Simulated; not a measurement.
**Si: 5 runs along one coordinate**

System: Si (Fd-3m, 2 atoms in the cell).
Method: Kohn-Sham DFT of a periodic cell, HISS, built-in PAW, no spin polarisation.

The 5 runs differ only in the geometry, by an even scaling of the cell at fixed fractional positions. The structure derives from a Materials Project entry.

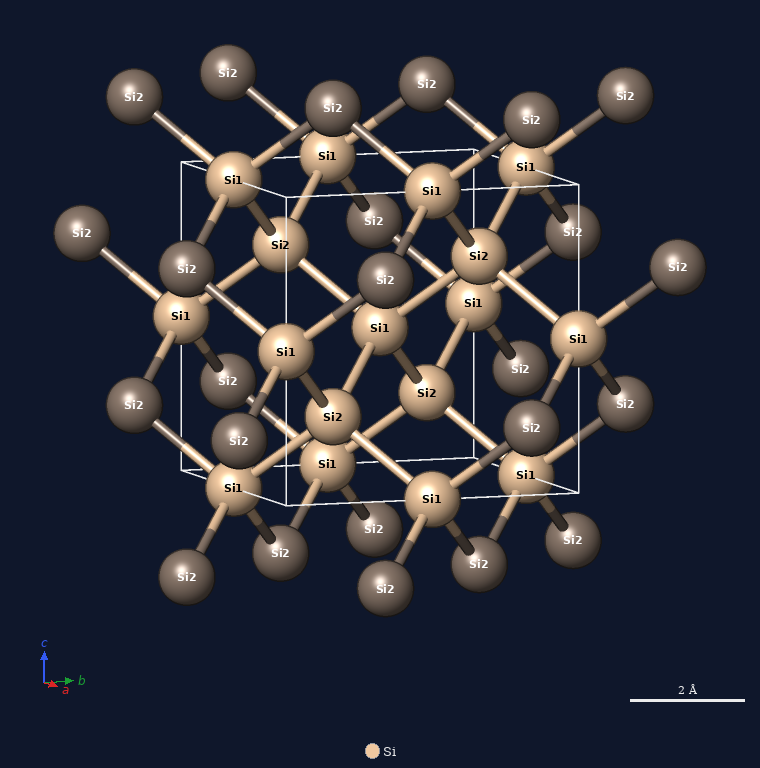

Figure 1. The structure of run 3 (ball-and-stick view of the cell 4 times as large as that of the calculation, set on its symmetry axes, seen slightly off an axis; neighbours outside the cell are drawn fainter; atoms are numbered from 1 in the order of the input).

## Input of run 3
```yaml
crystal:
  lattice:
    - [0.0, 2.7398772164, 2.7398772164]
    - [2.7398772164, 0.0, 2.7398772164]
    - [2.7398772164, 2.7398772164, 0.0]
  atoms:
    - { symbol: Si, position: [0.5, 0.5, 0.5] }
    - { symbol: Si, position: [0.75, 0.75, 0.75] }
hamiltonian:
  xc: hiss
  pseudopotentials: { kind: paw }
kpoints:
  mp_grid: { grid: [4, 4, 4] }
scf:
  occupations: { method: fermi_dirac, width: 0.05 }
  exx: { singularity: none }
output:
  forces: true
  stress: true
  eigenvalues: true
```

Command:
```bash
dft run input.yaml --threads 2 --pin off --max-ram 5632MiB --backend cpu --events-out ev --progress --plain --runs-dir out
```

Lattice vectors (Å) and fractional positions of run 3:
```
   0.000000    2.739877    2.739877
   2.739877    0.000000    2.739877
   2.739877    2.739877    0.000000
Si  0.500000  0.500000  0.500000
Si  0.750000  0.750000  0.750000
```

Run 4 differs from it as follows:
```diff
-    - [0.0, 2.7398772164, 2.7398772164]
-    - [2.7398772164, 0.0, 2.7398772164]
-    - [2.7398772164, 2.7398772164, 0.0]
+    - [0.0, 2.7576691254, 2.7576691254]
+    - [2.7576691254, 0.0, 2.7576691254]
+    - [2.7576691254, 2.7576691254, 0.0]
```

## Results, with one run withheld

| run | volume per atom (Å³) | free energy per atom, from the lowest run given (meV) | pressure (GPa) | gap on the mesh (eV) |
| --- | --- | --- | --- | --- |
| 1 | 18.955 | 19.88 | 6.54 | 1.49 |
| 2 | 19.761 | 0.00 | 1.52 | 1.57 |
| 3 | 20.568 | 2.99 | −2.58 | 1.64 |
| 4 | 20.971 | ? | ? | ? |
| 5 | 21.375 | 24.68 | −5.92 | 1.70 |

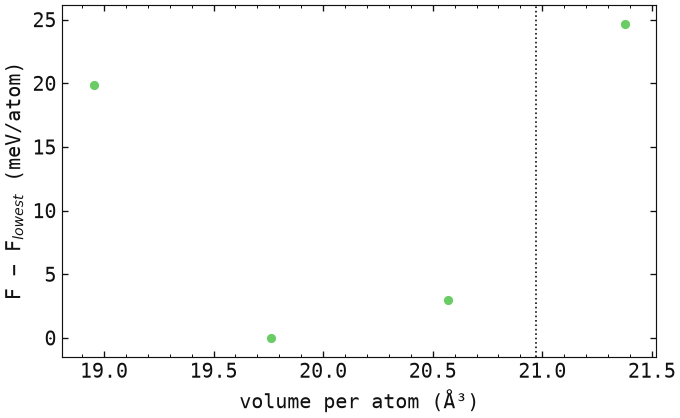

Figure 2. Free energy per atom of the runs given; the dotted line marks run 4.

Fit the runs given and predict run 4.

A quadratic polynomial in V^(−2/3) (the Birch–Murnaghan form), fitted to the 4 runs given, misses them by at most 0.01 meV per atom. With x = V^(−2/3) − 0.13513 Å⁻², it reads F = −1.1975 − 636.9 x + 8.0317e+05 x² (meV per atom). At run 4 it gives 11.71 meV per atom, and the run itself gives 11.74. The slope of the fit gives a pressure −dF/dV of −4.33 GPa there, and the run prints −4.34 GPa. The fit has its minimum at 20.043 Å³ per atom, where V d²F/dV² gives 105 GPa: the bulk modulus at this level, since symmetry fixes the shape and the positions. The gap on the mesh goes, without turning, from 1.49 eV in run 1 to 1.70 eV in run 5; run 4 has 1.68 eV. These are gaps of this functional on this mesh, which can miss the band edges; they aren't the measured gap.

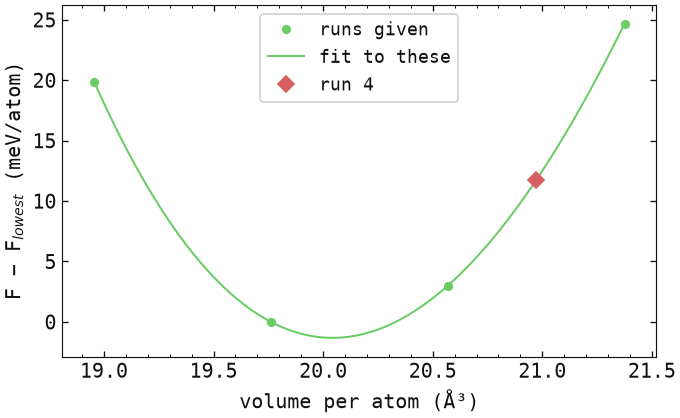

Figure 3. The fit and the withheld run.

## Output, shortened to warnings, some set-up lines, iterations and results (run 4)
```
Warning: output.stress: scf.convergence.dr2_threshold = 1e-7 eV (the SCF's general default) is looser than the 2e-10 eV advised for a printed stress (1e-10 eV for each atom of the cell: 2). What an SCF threshold leaves in a stress goes as its square root, and in the free energy as the threshold itself, and one threshold admits the most on a small cell: of the crystals measured, under no hybrid …
Warning: output.stress: scf.exx.energy_threshold = 1e-6 eV is looser than the 2e-8 eV advised for a stress under a hybrid functional (1e-8 eV for each atom of the cell: 2). Every SCF of the exchange loop can meet its threshold on dr2 while the loop round them stops early: no threshold on dr2 bounds what that leaves in the stress. Set scf.exx.energy_threshold to 2e-8 eV or tighter. The threshold …
Basis set: ecut = 420 eV, 869 PW (Γ), exchange–correlation on 54×54×54 points (8 copies of the dense FFT grid, shifted against one another)
Symmetry: 48 space group operations
k-points: 8 of 64
Initial density: superposition of atomic densities (neutral atoms: chi_scale 0, normalization atom), corrected by the library's trained network
[...]
SCF iter   1: F=—  HF=-1272.621769 eV  |F-HF|=—  |Δ(HF+E_count)|=         —  Δρ=1.93e-3  dr2=2.89e-3  ethr=1.77e-3  ⟨swp⟩=5.9  Hψ=305  notcnv=0
SCF iter   2: F=—  HF=-1272.620804 eV  |F-HF|=—  |Δ(HF+E_count)|=   9.65e-4  Δρ=6.65e-4  dr2=3.23e-4  ethr=3.62e-5  ⟨swp⟩=3.0  Hψ=134  notcnv=0
SCF iter   3: F=-1272.620725 eV  HF=-1272.620722 eV  |F-HF|=2.85e-6  |Δ(HF+E_count)|=   8.22e-5  Δρ=1.10e-4  dr2=2.06e-6  ethr=2.20e-8  ⟨swp⟩=3.9  Hψ=267  notcnv=0
SCF 1 stopped early in 3 iterations: F = -1272.620725 eV  dr2 = 2.06e-6
SCF iter   1: F=—  HF=-1274.703946 eV  |F-HF|=—  |Δ(HF+E_count)|=         —  Δρ=4.86e-3  dr2=7.57e-3  ethr=2.58e-7  ⟨swp⟩=7.5  Hψ=383  notcnv=0
[... 5 lines ...]
SCF 2 stopped early in 6 iterations: F = -1274.710867 eV  dr2 = 1.67e-6
SCF iter   1: F=—  HF=-1274.710881 eV  |F-HF|=—  |Δ(HF+E_count)|=         —  Δρ=3.55e-5  dr2=4.47e-7  ethr=6.24e-7  ⟨swp⟩=3.0  Hψ=152  notcnv=0
SCF iter   2: F=—  HF=-1274.710882 eV  |F-HF|=—  |Δ(HF+E_count)|=   4.78e-7  Δρ=1.60e-5  dr2=8.53e-8  ethr=4.69e-9  ⟨swp⟩=4.0  Hψ=140  notcnv=0
SCF iter   3: F=-1274.710882 eV  HF=-1274.710882 eV  |F-HF|=2.27e-10  |Δ(HF+E_count)|=   2.12e-8  Δρ=6.14e-6  dr2=5.75e-9  ethr=8.13e-10  ⟨swp⟩=2.2  Hψ=100  notcnv=0
SCF 3 converged in 3 iterations: F = -1274.710882 eV  dr2 = 5.75e-9
  Residual-converged pass: ⟨swp⟩=3.2  Hψ=130  notcnv=0  max |occ|·‖R‖ = 2.3e-6 eV (tolerance 2.4e-6 eV)  dr2=5.54e-9  dr2_onsite=4.46e-10  max |Δocc| = 4.1e-15
hybrid outer 2: dexx = +5.291e-7 eV, tail = 1.52e-8 eV, Δε = 1.66e-3 eV (about 7.43e-5 eV left of the loop's levels)
hybrid SCF converged: 2 outer / 9 inner (+3 warm-up), last move |dexx| = 5.29e-7 eV, tail = 1.52e-8 eV
Stability not checked: this state was not tested for a lower state beside it, because the functional holds exact exchange (a hybrid, or Hartree-Fock), whose exchange loop this test does not read (fock_operator; see scf.lower_state_search)
Free energy (F): -1274.710882 eV
Frozen-core exchange: fock
Harris-Foulkes:  -1274.710882 eV  (|F-HF|=2.27e-10)
Internal energy: -1274.710882 eV  (E = F + TS)
E sigma→0 (E₀):  -1274.710882 eV
Entropy (-TS):   -0.000000 eV (-0.000 meV/atom)
Fermi energy:    6.046416 eV
--- Per-component energies (eV) ---
  E_band       = -3.597775
  E_kinetic    = 80.236764
  E_local      = -57.022813  (includes V_loc(G=0)·N_el)
  E_nonlocal   = 49.591246
  E_hartree    = 15.960866
  E_xc         = -82.031155
  E_vxc        = -69.249361  (∫ρ·V_xc dr)
  E_exx        = -16.444321  (= α·E_x^exact, valence–valence)
  E_paw        = -1039.953399  (= ΣΔE_a)
  E_vpaw       = -6.186829  (= ΣTr[D̂ρ^β])
  E_aug_tail   = 0.000012  (compensation charges beyond the density's cutoff)
  E_ewald      = -225.024769
  E_core_change = -0.023308  (= ΣΔE_core)
  E_smearing   = -0.000000  (= −TS)
  E_closure    = -0.000005  (closes the sum)
  Σ components = -1274.710882   (vs F -1274.710882, Δ=-4.55e-13)
--- Forces (eV/Å), atoms counted from 1 ---
  atom   1  Si     0.00000000     0.00000000     0.00000000
  atom   2  Si    -0.00000000     0.00000000    -0.00000000
  max |Σ_I F_I| component: 5.55e-17 eV/Å
--- Stress (GPa, compression-positive) ---
       -4.336293      -0.000000      -0.000000
        0.000000      -4.336293       0.000000
       -0.000000       0.000000      -4.336293
  P = ⅓ Tr σ = -4.3363 GPa (-43.363 kbar)
```

The program warns: the exchange loop's threshold is looser than advised for the stress; the SCF threshold is looser than advised for the printed stress.

Run times: 5 timed runs behind this (HISS single point; inputs of 2 atoms) took 4.7 to 6.9 s of wall time each (median 5.2 s), on 2 threads of AMD EPYC 7R43 (Zen 3). The hosts were shared, and the program was a development build.
